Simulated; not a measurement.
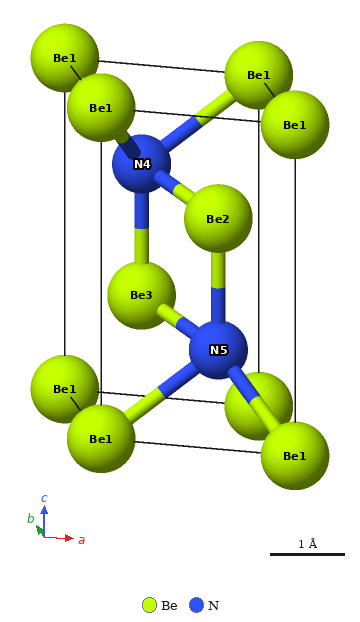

The input geometry (ball-and-stick view of the cell of the calculation, seen slightly off an axis; atoms are numbered from 1 in the order of the input).

# Single-point calculation of Be$_{3}$N$_{2}$

- system: Be$_{3}$N$_{2}$ (P-3m1, 5 atoms in the cell)
- method: DFT, PBE, plane waves, PAW, no spin polarisation

The structure derives from a Materials Project entry. Figures and captions count atoms from 1; the log counts them from 0 in places.

**Input file**
```yaml
crystal:
  lattice:
    - [2.8184899189, 0.0, 0.0]
    - [-1.4092449594, 2.4408838701, 0.0]
    - [0.0, 0.0, 4.6686597443]
  atoms:
    - { symbol: Be, position: [0.0, 0.0, 0.0] }
    - { symbol: Be, position: [0.6666666667, 0.3333333333, 0.6496302376] }
    - { symbol: Be, position: [0.3333333333, 0.6666666667, 0.3503697624] }
    - { symbol: "N", position: [0.3333333333, 0.6666666667, 0.7472066984] }
    - { symbol: "N", position: [0.6666666667, 0.3333333333, 0.2527933016] }
basis:
  ecutwfc: 420
kpoints:
  mp_grid: { grid: [12, 12, 6] }
hamiltonian:
  xc: pbe
scf:
  occupations: { method: gaussian, width: 0.02 }
  algorithm: density_mixing
output:
  forces: true
  eigenvalues: true
  stress: true
```

Run as:
```bash
dft run input.yaml --threads 1 --pin off --max-ram 2560MiB --backend cpu --events-out ev --progress --plain --runs-dir out
```

**What the program printed**
```
Engine: dft, x86_64-unknown-linux-gnu
Pseudopotentials: kind: paw
Pseudopotential: Be, paw, valence charge 2, recommended cutoff 420 eV (normal), Be.paw
Pseudopotential: N, paw, valence charge 5, recommended cutoff 420 eV (normal), N.paw
Functional definition: PBE
  parameter kappa = 0.804
  parameter beta = 0.06672455060314922
  exchange = pbe_x(kappa = kappa, mu = beta*pi^2/3)
  correlation = pbe_c(beta = beta)
Crystal: 5 atoms, lattice volume = 32.119 Å³
Basis set: ecut = 420 eV, 627 PW (Γ), exchange–correlation on 40×40×64 points (8 copies of the dense FFT grid, shifted against one another)
Bands: 13, of which v1, the nominal top of the filled ones, is band 8 counted from 1 (7 counted from 0)
Symmetry: 12 space group operations
Space group: P-3m1 (ITA 164), of the structure as read, at distance tolerance 3.2e-5 Å
k-points: 100 of 864
Non-local potential: Be, projectors of the file, l = 0: 2, l = 1: 2, l = 2: 1
Non-local potential: N, projectors of the file, l = 0: 2, l = 1: 2, l = 2: 1
PAW form: soft (Blöchl's): semilocal exchange-correlation on the pseudo side does not see the compensation charge
PAW one-centre angular grid: Be, 110 points (default); XC on 64 Gauss nodes
PAW one-centre angular grid: N, 110 points (default); XC on 64 Gauss nodes
Initial density: superposition of atomic densities (neutral atoms: chi_scale 0, normalization atom), corrected by the library's trained network
Initial wavefunctions: pseudopotential atomic-orbital guess
Functional: x = pbe(κ = 0.804, μ = 0.2195149727645171), c = pbe(β = 0.06672455060314922)
SCF iter   1: F=—  HF=-1050.531860 eV  |F-HF|=—  |Δ(HF+E_count)|=         —  Δρ=2.35e-3  dr2=3.92e-3  ethr=1.77e-3  ⟨swp⟩=6.1  Hψ=7986  notcnv=0
preconditioner: auto → none  [insulator: Δε(μ)=4.276 eV  Ē_g=14.927 eV  σ=0.020 eV  W_gap=1.00  n_scr=2 (ndim 8)  ℏωp=26.2 eV  f_vac=0.000  D(μ)=0.00/eV (n_scr^D=0)  ε∞_Penn≈4.1]
SCF iter   2: F=—  HF=-1050.531285 eV  |F-HF|=—  |Δ(HF+E_count)|=   5.75e-4  Δρ=1.04e-3  dr2=2.48e-4  ethr=2.45e-5  ⟨swp⟩=2.8  Hψ=3174  notcnv=0  defer=100
SCF iter   3: F=—  HF=-1050.531249 eV  |F-HF|=—  |Δ(HF+E_count)|=   3.61e-5  Δρ=5.10e-4  dr2=3.67e-5  ethr=1.55e-6  ⟨swp⟩=2.1  Hψ=1693  notcnv=0
automatic band count: iteration 3 solves 12 bands in place of 13: the levels show a gap, and the empty bands left out lie too high to hold charge; the band table lists the bands solved (type scf.n_extra_bands for more)
SCF iter   4: F=—  HF=-1050.531278 eV  |F-HF|=—  |Δ(HF+E_count)|=   2.93e-5  Δρ=1.84e-4  dr2=5.16e-6  ethr=2.29e-7  ⟨swp⟩=2.0  Hψ=1904  notcnv=0
SCF iter   5: F=—  HF=-1050.531277 eV  |F-HF|=—  |Δ(HF+E_count)|=   7.28e-7  Δρ=3.45e-5  dr2=1.70e-7  ethr=3.22e-8  ⟨swp⟩=2.0  Hψ=1882  notcnv=0
SCF iter   6: F=-1050.531277 eV  HF=-1050.531277 eV  |F-HF|=1.05e-9  |Δ(HF+E_count)|=   1.34e-8  Δρ=3.27e-6  dr2=1.23e-9  ethr=6.25e-10  ⟨swp⟩=4.0  Hψ=3823  notcnv=0
SCF 1 converged in 6 iterations: F = -1050.531277 eV  dr2 = 1.23e-9
  greatest PAW one-centre occupation: 0.782 electrons in one spin orbital (limit 2), on the N atom at site 4 (counted from 0), in its partial waves of l = 0
SCF converged after 6 iterations
Free energy (F): -1050.531277 eV
Harris-Foulkes:  -1050.531277 eV  (|F-HF|=1.05e-9)
Internal energy: -1050.531277 eV  (E = F + TS)
E sigma→0 (E₀):  -1050.531277 eV
Fermi energy:    11.334509 eV
--- Per-component energies (eV) ---
  E_band       = 42.103712
  E_kinetic    = 332.590579
  E_local      = -372.015209  (includes V_loc(G=0)·N_el)
  E_nonlocal   = 103.754438
  E_hartree    = 119.995288
  E_xc         = -182.546697
  E_vxc        = -219.337780  (∫ρ·V_xc dr)
  E_paw        = -433.617240  (= ΣΔE_a)
  E_vpaw       = -42.878959  (= ΣTr[D̂ρ^β])
  E_aug_tail   = 0.000196  (compensation charges beyond the density's cutoff)
  E_ewald      = -618.692632
  E_smearing   = -0.000000  (= −TS)
  E_closure    = -0.000000  (closes the sum)
  Σ components = -1050.531277   (vs F -1050.531277, Δ=0.00e0)
--- Forces (eV/Å), atoms counted from 1 ---
  atom   1  Be     0.00000000     0.00000000     0.00000000
  atom   2  Be     0.00000000     0.00000000     0.00351170
  atom   3  Be    -0.00000000    -0.00000000    -0.00351170
  atom   4  N      0.00000000     0.00000000     0.00027672
  atom   5  N     -0.00000000    -0.00000000    -0.00027672
  max |Σ_I F_I| component: 5.42e-20 eV/Å
--- Stress (GPa, compression-positive) ---
        0.004594       0.000000      -0.000000
        0.000000       0.004594       0.000000
        0.000000       0.000000      -0.001188
  P = ⅓ Tr σ = 0.0027 GPa (0.027 kbar)
--- Band table (eV; the first three rows and the last of 100) ---
  k-point 0: bands = ["-7.9041", "-5.3317", "0.9749", "7.7338", "7.7338", "8.8387", "8.8387", "9.1503", "15.5186", "16.3265", "17.5610", "17.5610"]
  k-point 1: bands = ["-7.7899", "-5.6154", "1.4983", "7.7803", "7.7803", "8.4034", "8.7982", "8.7982", "15.8413", "16.4106", "17.4425", "17.4425"]
  k-point 2: bands = ["-7.4558", "-6.2424", "2.8117", "6.7416", "7.8893", "7.8893", "8.7007", "8.7007", "15.8760", "17.2405", "17.2405", "17.2454"]
  k-point 99: bands = ["-4.6560", "-4.6560", "2.2278", "3.0410", "3.0410", "3.4455", "7.7279", "7.7279", "15.6918", "15.6918", "16.7804", "18.4079"]
```

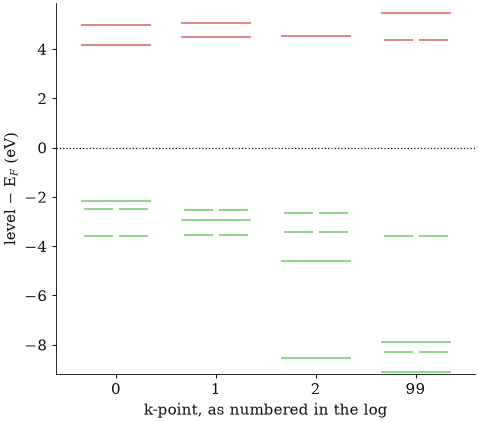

Kohn–Sham levels near the Fermi level (dotted) at the few k-points that the log prints; levels within 0.02 eV of each other stand side by side. Among these points the highest filled and lowest empty levels are 6.37 eV apart; the gap on the full mesh, 4.28 eV, has an edge at a point that isn't printed.

**Results in brief**

| quantity | value |
| --- | --- |
| outcome | converged |
| space group (tolerance 0.01 Å) | P-3m1 (164) |
| electrons treated | 16 |
| free energy | −1050.5313 eV |
| Fermi energy | 11.335 eV |
| gap on the k-point mesh | 4.28 eV |
| pressure | 0.00 GPa |
| largest force (length of the vector) | 0.004 eV/Å |
| hardware | 1 thread of INTEL XEON PLATINUM @ 2.30GHz (Emerald Rapids), 24 GiB of memory available, shared host |
| wall time | 1.6 s |
| peak memory | 0.37 GiB |

**Remarks**

Settings chosen away from the usual ones: scf.algorithm set to density_mixing.
